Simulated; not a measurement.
**C₂H₅Cl₃Ge: inputs that go wrong**

Aim: try 3 inputs for C₂H₅Cl₃Ge as typed, read how each ends, and find what has to change.

Program: an electronic-structure code, Gaussian basis. Level of theory: the settings change from run to run. These are calculated values, not measurements.

**1. The relaxed structure**

An earlier PBE0-D4 in a triple-zeta def2 set relaxation fixed the geometry.

SMILES `C[CH2][Ge]([Cl])([Cl])[Cl]`, 11 atoms, charge 0, spin multiplicity 1.

Atoms are counted from 1 here; the program's logs count them from 0.

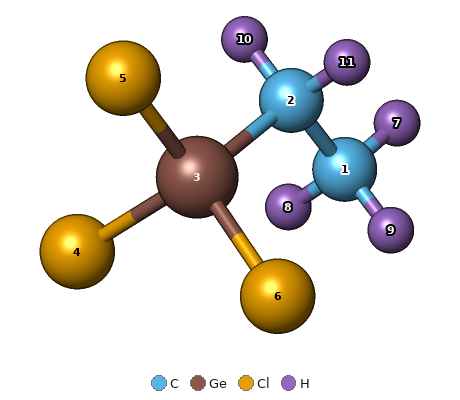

The structure; carbon blue, germanium brown, chlorine amber, hydrogen purple; atoms are numbered from 1 in the order of the file.

**2. Try 1**

Contents of in.yaml:

```yaml
crystal:
  periodic: [false, false, false]
  atoms:
    - {symbol: C, position_ang: [0.109431, -1.115502, 0.993101]}
    - {symbol: C, position_ang: [0.620891, -0.426375, -0.261601]}
    - {symbol: Ge, position_ang: [-2.407295, 0.689335, -0.996439]}
    - {symbol: Cl, position_ang: [-2.457295, 0.689335, -1.046439]}
    - {symbol: Cl, position_ang: [0.344600, 2.104405, -2.478193]}
    - {symbol: Cl, position_ang: [-0.325891, 2.599012, 0.869853]}
    - {symbol: H, position_ang: [0.710974, -2.000540, 1.211518]}
    - {symbol: H, position_ang: [-0.927307, -1.437469, 0.877940]}
    - {symbol: H, position_ang: [0.160942, -0.455338, 1.861044]}
    - {symbol: H, position_ang: [0.568356, -1.076512, -1.138447]}
    - {symbol: H, position_ang: [1.657900, -0.097811, -0.156631]}
basis:
  gaussian: {orbitals: 6-31G}
magnetization: {spin_polarized: true, initial_magnetization: 2}
hamiltonian: {xc: {name: B3LYP5}}
scf: {lower_state_search: full}
output: {forces: true}
```

On the command line:

```
$ dft run in.yaml --threads 4 --pin off --events-out ev --progress --plain --max-ram 11315MiB
```

Output, cut to the lines that bear on the results:

```text
Functional definition: B3LYP5
  name "B3LYP5"
  cite "Stephens, Devlin, Chabalowski & Frisch, J. Phys. Chem. 98, 11623 (1994) doi:10.1021/j100096a001"
  cite "Becke, Phys. Rev. A 38, 3098 (1988) doi:10.1103/PhysRevA.38.3098"
  cite "Lee, Yang & Parr, Phys. Rev. B 37, 785 (1988) doi:10.1103/PhysRevB.37.785"
  cite "Vosko, Wilk & Nusair, Can. J. Phys. 58, 1200 (1980) doi:10.1139/p80-159"
[...]
1098 factors; integrals over basis functions are off by at most 2.1e-4 eV
[...]
a density is far from that of the atoms, so the factors are made again for it
1257 factors; integrals over basis functions are off by at most 9.9e-5 eV
mean field -30872.82670334 eV, -1134.5554549943 hartree, gradient 2.5e-5 eV, S^2 2.005826; 0 other end points of the search recorded, 0 dependent functions left out
[...]
reference -30872.82697200 eV, -1134.5554648674 hartree; 51, 49 occupied and 45, 47 virtual orbitals, 1257 factors
Total energy: -30872.82697200 eV, -1134.5554648674 hartree
Atom 0 at     0.109431    -1.115502     0.993101 Å, force    -0.375523     0.582024    -0.418403 eV/Å
Atom 1 at     0.620891    -0.426375    -0.261601 Å, force    -3.108325     0.710370    -0.390956 eV/Å
Atom 2 at    -2.407295     0.689335    -0.996439 Å, force 939617.528170     3.071928 939596.624618 eV/Å
Atom 3 at    -2.457295     0.689335    -1.046439 Å, force -939607.196583    -2.694400 -939592.846199 eV/Å
Atom 4 at     0.344600     2.104405    -2.478193 Å, force    -1.561343    -0.766188     1.516146 eV/Å
Atom 5 at    -0.325891     2.599012     0.869853 Å, force    -3.006049    -2.251914    -3.013016 eV/Å
Atom 6 at     0.710974    -2.000540     1.211518 Å, force     0.086837    -0.289847    -0.009732 eV/Å
Atom 7 at    -0.927307    -1.437469     0.877940 Å, force    -0.853989     0.867941    -0.713292 eV/Å
Atom 8 at     0.160942    -0.455338     1.861044 Å, force    -0.229034     0.115181     0.034085 eV/Å
Atom 9 at     0.568356    -1.076512    -1.138447 Å, force    -0.905856     0.326642    -0.601739 eV/Å
Atom 10 at     1.657900    -0.097811    -0.156631 Å, force    -0.378305     0.328263    -0.181514 eV/Å
Dipole moment:    -1.790913    -1.469805    -0.053355 e Å
```

Run time: 20 s. Hardware: 4 threads of Arm Neoverse V2, shared host; peak memory 0.5 GiB.

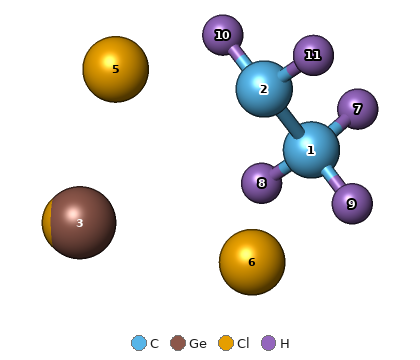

The geometry of this input.

Diagnosis: The run converged, but a converged run isn't a right one. One atom was put on top of another. The shortest distance is 0.07 Å (Ge3–Cl4), against 1.09 Å in the relaxed molecule. It also asks for charge 0 and multiplicity 3, another species or state than the molecule above. Its energy is no property of the relaxed molecule. To mend it, restore the atom's position, and set charge and spin to those of the species named.

**3. Try 2**

Contents of in.yaml:

```yaml
crystal:
  periodic: [true, true, true]
  atoms:
    - {symbol: C, position_ang: [0.083363, -1.101403, 0.998717]}
    - {symbol: C, position_ang: [0.534869, -0.367660, -0.231933]}
    - {symbol: Ge, position_ang: [-0.375916, 1.160680, -0.655743]}
    - {symbol: Cl, position_ang: [-2.456716, 0.662140, -1.050272]}
    - {symbol: Cl, position_ang: [0.325491, 2.134068, -2.468399]}
    - {symbol: Cl, position_ang: [-0.323689, 2.585696, 0.850146]}
    - {symbol: H, position_ang: [0.724164, -2.037438, 1.151955]}
    - {symbol: H, position_ang: [-0.901882, -1.441748, 0.964367]}
    - {symbol: H, position_ang: [0.219229, -0.397879, 1.812687]}
    - {symbol: H, position_ang: [0.590401, -1.064959, -1.152412]}
    - {symbol: H, position_ang: [1.627189, -0.137026, -0.155459]}
basis:
  gaussian: {orbitals: 6-31G, fitting: {mean_field: cc-pVTZ-jkfit}, point_charges: [{charge: 2.00, position_ang: [6.363, -0.408, 0.679]}]}
hamiltonian: {xc: {name: rPW86-PBE}}
output: {forces: true}
```

Launched as before.

Output:

```text
Error: YAML parse error: error: line 2 column 3: crystal: missing field `lattice` (a structure is typed as `lattice` and `atoms`, a molecule's as `atoms` in Å alone, or read from a run's directory, `checkpoint`)
 --> <input>:2:3
  |
1 | crystal:
2 |   periodic: [true, true, true]
  |   ^ crystal: missing field `lattice` (a structure is typed as `lattice` and `atoms`, a molecule's as `atoms` in Å alone, or read from a run's directory, `checkpoint`)
3 |   atoms:
4 |     - {symbol: C, position_ang: [0.083363, -1.101403, 0.998717]}
  |
```

Run time: 0.05 s. Hardware: 4 threads of Arm Neoverse V2, shared host.

What is wrong: The program refused the input. The molecule is marked periodic without a cell. Its coordinates are also moved off the relaxed structure (shortest distance 1.04 Å, against 1.09 Å), and have to be restored too. Fix: set periodic to false, or give a lattice, and remove the point charge.

**4. Try 3**

Contents of in.yaml:

```yaml
crystal:
  periodic: [false, false, false]
  atoms:
    - {symbol: C, position_ang: [0.114902, -1.171277, 1.042756]}
    - {symbol: C, position_ang: [0.651936, -0.447694, -0.274681]}
    - {symbol: Ge, position_ang: [-0.417273, 1.217786, -0.747017]}
    - {symbol: Cl, position_ang: [-2.580160, 0.723802, -1.098761]}
    - {symbol: Cl, position_ang: [0.361830, 2.209626, -2.602103]}
    - {symbol: Cl, position_ang: [-0.342186, 2.728962, 0.913346]}
    - {symbol: H, position_ang: [0.746523, -2.100567, 1.272094]}
    - {symbol: H, position_ang: [-0.973672, -1.509343, 0.921837]}
    - {symbol: H, position_ang: [0.168989, -0.478105, 1.954096]}
    - {symbol: H, position_ang: [0.596774, -1.130338, -1.195369]}
    - {symbol: H, position_ang: [1.740795, -0.102702, -0.164462]}
basis:
  gaussian: {orbitals: def2-TZVP, fitting: {mean_field: cc-pVTZ-jkfit}}
hamiltonian: {xc: {name: CCSD(T)}, pseudopotentials: {relativity: none}}
output: {forces: true}
```

Launched as before.

Output:

```text
Error: YAML parse error: error: line 17 column 19: hamiltonian.xc: no functional is named "CCSD(T)"; the names, which are not case-sensitive, are SVWN5, SPW92, PBE, PBE0, PBEsol, revPBE, revPBE0, RPBE, rPW86-PBE, HSE06, wPBEh, LC-wPBE, HISS, HF, BLYP, B3LYP, B3LYP5, BHLYP, CAM-B3LYP, r2SCAN, r2SCANh, r2SCAN0, r2SCAN50, B97, wB97, wB97X, wB97X-V, B97M-V, wB97M-V, B2PLYP, B2GP-PLYP, PBE0-DH, PBE-QIDH
  --> <input>:17:19
   |
15 | basis:
16 |   gaussian: {orbitals: def2-TZVP, fitting: {mean_field: cc-pVTZ-jkfit}}
17 | hamiltonian: {xc: {name: CCSD(T)}, pseudopotentials: {relativity: none}}
   |                   ^ hamiltonian.xc: no functional is named "CCSD(T)"; the names, which are not case-sensitive, are SVWN5, SPW92, PBE, PBE0, PBEsol, revPBE, revPBE0, RPBE, rPW86-PBE, HSE06, wPBEh, LC-wPBE, HISS, HF, BLYP, B3LYP, B3LYP5, BHLYP, CAM-B3LYP, r2SCAN, r2SCANh, r2SCAN0, r2SCAN50, B97, wB97, wB97X, wB97X-V, B97M-V, wB97M-V, B2PLYP, B2GP-PLYP, PBE0-DH, PBE-QIDH
18 | output: {forces: true}
   |
```

Wall time 0.05 s (4 threads of Arm Neoverse V2, shared host).

**Diagnosis.** Refused before any calculation. The method's name isn't one that the program takes here. Its coordinates are also moved off the relaxed structure (shortest distance 1.15 Å, against 1.09 Å), and have to be restored too. Cure: set xc to hf, put the coupled-cluster method under correlation, and drop any dispersion key.

**5. How the tries ended**

```csv
try,level,ended,cause,time
1,B3LYP5/6-31G,converged,one atom was put on top of another,20 s
2,rPW86-PBE/6-31G,refused,the molecule is marked periodic without a cell,0.05 s
3,CCSD(T)/def2-TZVP,refused,the method's name isn't one that the program takes here,0.05 s
```

1 converged, 2 refused. A refusal costs next to no computing time. The dangerous case is the input that converges on a wrong geometry, charge, spin, basis or grid: often only a look at the input shows it.
